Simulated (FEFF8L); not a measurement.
# Fine structure above the Fe K edge of Fe₄N at several temperatures

Fe₄N (space group Pm3̄m, No. 221); a = 3.674 Å. The EXAFS of one Fe site was computed with FEFF from the structure: scattering paths within 5.4 Å, amplitude factor 1. Left: the oscillations, weighted by k². Right: the size of their Fourier transform over k from 3 to 14.5 1/Å. The nearest neighbours are 12 Fe at 2.60 Å, eight N at 3.18 Å, six Fe at 3.67 Å and 24 Fe at 4.50 Å.

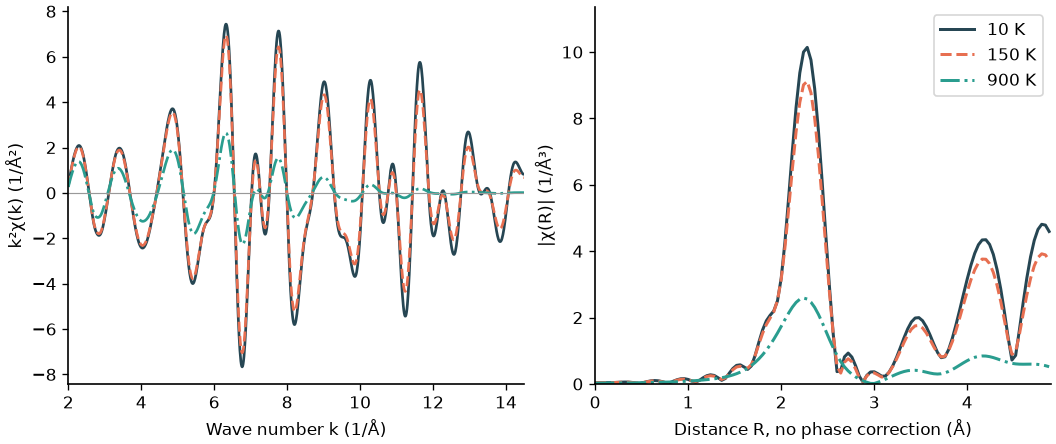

From 10 to 900 K the oscillations between 8 and 12 1/Å shrink to 12 % of their size, and the transform's peak at 2.27 Å, the highest at 10 K, to 25 %. The thermal motion of the atoms smears the distances, which damps the signal more the larger k is. Its size comes from a correlated Debye model with an assumed Debye temperature of 480 K, not from measured or computed vibrations. As all pairs share one Debye temperature, stiff bonds come out too soft and soft ones too stiff. The atoms keep the same mean places at all temperatures: expansion and changes of structure are left out. The cell is a computed one, so distances may differ a little from measured ones.

Wall times of the underlying runs (FEFF8L, Fe4N, core hole full), all on 1 thread of Arm Neoverse N1, shared host:

| run | runs | wall time |
| --- | --- | --- |
| EXAFS paths | 1 | 16 s |
| EXAFS from stored paths | 2 | 0.08 s each |

Each time is that of one step. Some steps read the files of earlier runs, which need not all be listed here.
